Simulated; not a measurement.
**Predicting a coupling of NaFeO2 from a short series in U**

One exchange coupling of NaFeO2 was computed for several values of U. Fit a simple law to all rows but one, and predict the row left out.

Calculated with an electronic-structure code; PBEsol with U = 4.5 eV on Fe d; plane-wave spin-polarised DFT, collinear, PAW, exchange couplings from one run's states; PAW set soft_1.

The database entry behind the starting cell differs from later determinations by our own check (an axis about 1.0 % short against later determinations), so it need not match the best structure at ambient conditions.

In doubt: couplings from runs with rigid moments are approximate, which bears on exchange couplings and what follows from them.

### 1. The structure

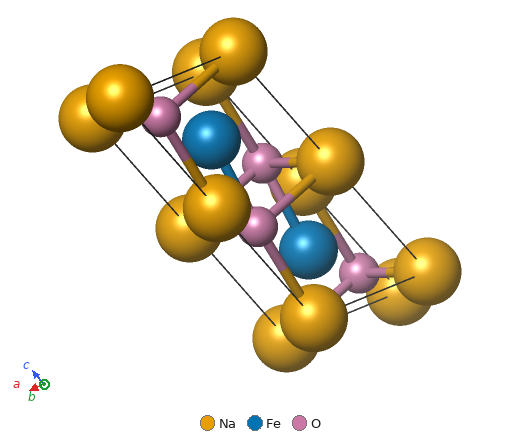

The starting structure, seen slightly off an axis (sodium orange, iron blue, oxygen pink). Bonds to atoms that aren't drawn are left out. Some periodic images of atoms are drawn too.

### 2. The reference run

File input.yaml:

```yaml
crystal:
  lattice:
    - [1.5093688722, 0.8714345246, 5.311356463]
    - [-1.5093688722, 0.8714345246, 5.311356463]
    - [0.0, -3.4857380986, 10.622712926]
  atoms:
    - { symbol: Na, position: [0.0, 0.0, 0.0] }
    - { symbol: Na, position: [0.0, 0.0, 0.5] }
    - { symbol: Fe, position: [0.5, 0.5, 0.25], spin: 3.8 }
    - { symbol: Fe, position: [0.5, 0.5, 0.75], spin: -3.8 }
    - { symbol: O, position: [0.778, 0.778, 0.389] }
    - { symbol: O, position: [0.778, 0.778, 0.889] }
    - { symbol: O, position: [0.222, 0.222, 0.111] }
    - { symbol: O, position: [0.222, 0.222, 0.611] }
magnetization:
  spin_polarized: true
kpoints:
  mp_grid: { grid: [10, 10, 5] }
  band_path:
    path:
      - [0.0, 0.0, 0.0]
      - [-0.2701892362, 0.2701892362, 0.0]
      - [-0.7298107638, -0.2701892362, -1.0]
      - [-0.5, -0.5, -1.0]
      - [0.0, 0.0, 0.0]
      - [-0.5, -0.5, -0.5]
      - [-0.7365405092, -0.2634594908, -0.5]
    npoints: 11
hamiltonian:
  xc: pbesol
  hubbard:
    sites: [{ species: Fe, l: d, u_eff: 4.5, starting_ns: occupation_matrices }]
  pseudopotentials: { kind: paw, paw: { folder: soft_1 }, xc_functional: pbe }
scf:
  occupations: { method: fermi_dirac, width: 0.05 }
  lower_state_search: "off"
output:
  write_bands: true
  eigenstates:
    nscf_kmesh: { grid: [10, 10, 5] }
    top_band: c74
    exchange_couplings: { magnetic: [{ species: Fe }], moments: rigid }
checkpoint:
  read: ground.run
```

Launch:

```sh
> dft run input.yaml --threads 4 --pin off --max-ram 8192MiB --backend cpu --events-out ev --progress --plain --runs-dir out
```

Numbers of over 12 decimals in the logs are rounded to 6 here.

The program printed:

```text
[...]
k-point 1 ↑: bands = [... 33 lower, 7.8150, 7.9022, 9.0728, 9.5553, 11.5477, 11.9200, 11.9468, 12.7754, ... 8 higher]
  k-point 2 ↑: bands = [... 33 lower, 7.8598, 8.2602, 8.5519, 9.7817, 11.5072, 11.8369, 12.0260, 12.7111, ... 8 higher]
  k-point 140 ↓: bands = [... 33 lower, 7.6647, 7.9462, 8.7472, 9.7952, 11.4452, 11.8350, 11.9779, 12.6080, ... 8 higher]
Occupation matrices written to <dir>
[key lines of the parts left out:]
SCF converged after 14 iterations
Magnetization: -0.0000 μB (37.0000 up, 37.0000 down)
Free energy (F): -14088.989373 eV
Fermi energy:    10.566826 eV
```

Elapsed: 70 s, on 4 threads of Arm Neoverse V2, shared host; peak memory 2 GiB.

The state is antiferromagnetic, the couplings are taken by the formula for rigid moments, and E = −Σ J_ij e_i·e_j over ordered pairs of unit vectors. The series follows the Fe–Fe pairs at 3.02 Å that are the strongest in this run. The other runs read the same saved state with another U_eff and converge it again.

### 3. The series

| U (eV) | J (meV) | mean-field temperature (K) | largest moment (μB) | cheapest rotation on the mesh | gap |
| --- | --- | --- | --- | --- | --- |
| 2.25 | -25.24 | 542 | 3.68 | negative | open |
| 3.38 | -21.18 | 455 | 3.76 | negative | open |
| 4.5 | -17.86 | 389 | 3.82 | negative | open |
| 5.62 | ? | ? | ? | ? | ? |
| 6.75 | -12.8 | 285 | 3.91 | negative | open |

Not in the table, since the run failed, left the order or spin state, lacked empty bands or strained the cell another way: U = 0 (J = -0.172 meV, largest moment 0.950 μB). The cheapest rotation is the lowest energy of a small turn of the moments; a negative one marks a state that is not the lowest by its couplings. Wanted: J at U = 5.62 eV.

### 4. The fit

As a first guess: antiferromagnetic exchange by virtual hops, direct or through an anion, goes as t²/(U + Δ) in its simplest form, with a hopping t and an offset Δ that U does not change. Then 1/|J| is a straight line in U: 1/|J| = a + b U.

| x = U | y = 1/\|J\| | x − x̄ | y − ȳ | fit |
| --- | --- | --- | --- | --- |
| 2.25 | 0.03962 | -1.97 | -0.0156 | 0.03821 |
| 3.38 | 0.04721 | -0.840 | -0.00802 | 0.04798 |
| 4.5 | 0.05599 | 0.280 | 7.5e-4 | 0.05766 |
| 6.75 | 0.07812 | 2.53 | 0.0229 | 0.07710 |

With x̄ = 4.22 and ȳ = 0.05524, least squares gives b = Σ(x − x̄)(y − ȳ)/Σ(x − x̄)² = 0.008641 and a = ȳ − b x̄ = 0.01877. At x = 5.62 the line gives y = 0.06734, so J = -14.9 meV.

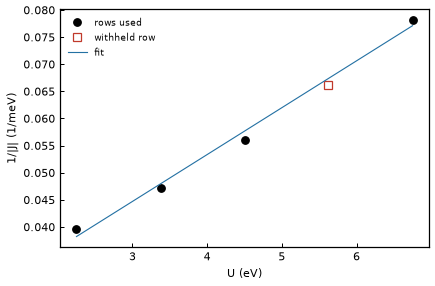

The straight-line fit, with the withheld run beside it.

### 5. Summary of results

```json
{
  "J predicted by the fit": "-14.9 meV",
  "J of the withheld run": "-15.1 meV",
  "mean-field temperature of the withheld run": "333 K",
  "largest moment of the withheld run": "3.87 μB",
  "its cheapest rotation and gap": "negative, open"
}
```

In words: The fit predicts -14.9 meV, and the withheld run gave -15.1 meV: a miss of 1.7 %. The line holds the rows used within 4 % of J. No offset Δ is read from this fit. A straight line in J itself holds these rows as well or better (within 4 %), so the series does not single out the hopping form. In 5 of the 5 runs the program gave no Tyablikov temperature (state not lowest). In every row the state is not the lowest by its own couplings, so another order may lie lower. At 2.25 another pair is stronger than the one followed. Where the cheapest rotation is negative the state is not the lowest by its own couplings, or nearly so, and the mean-field temperature can be that of another order; the fit is made on J alone. At constrained moments the reference run gives -11.4 meV for these pairs.

Caveats: Couplings at rigid moments can miss size and sign. Temperatures are mean-field values for classical spins, which lie above the model's own transition. Against total energies, these couplings put the other orders at 2.5 meV («antiferro q=(0,1/2,1/2) +−», self-consistent 0.78), 148 meV («antiferro q=(1/2,1/2,1/2) +−», self-consistent 100) and 151 meV («ferro +», self-consistent 102) a magnetic atom above «antiferro q=(0,0,1/2) +−» (free energies at a smearing of 0.05 eV; pairs out to 11.6 Å, the last 1 Å of which moves the sums by up to 0.027 meV; q in fractions of the reciprocal vectors of the smallest cell). The cell is a database entry; whether it is the phase that this substance takes at low temperature was not checked, so the results belong to this structure alone. Left out of this account: 1 Monte Carlo run that failed a check (kept pairs that miss the full mean field or do not join the spins in all directions, a cold end out of equilibrium, or a doubtful anisotropy). The program's own search for lower states was off in the run that this rests on.

[Logs and program files are shortened in this print: banners, set-up blocks, solver, clock and traceback lines can be left out without a mark of their own.]

[Logs are printed without paths, hosts, clocks, repeated set-up lines and the standing remarks that a program may print on its own settings, such as how far it seeks lower states.]

[Hosts, paths, dates, database ids (printed as entryN), source tags and the programs' standing remarks are cut or masked in the printed files.]

[Where a cell is said to come from a database of computed structures, the database is the Materials Project.]
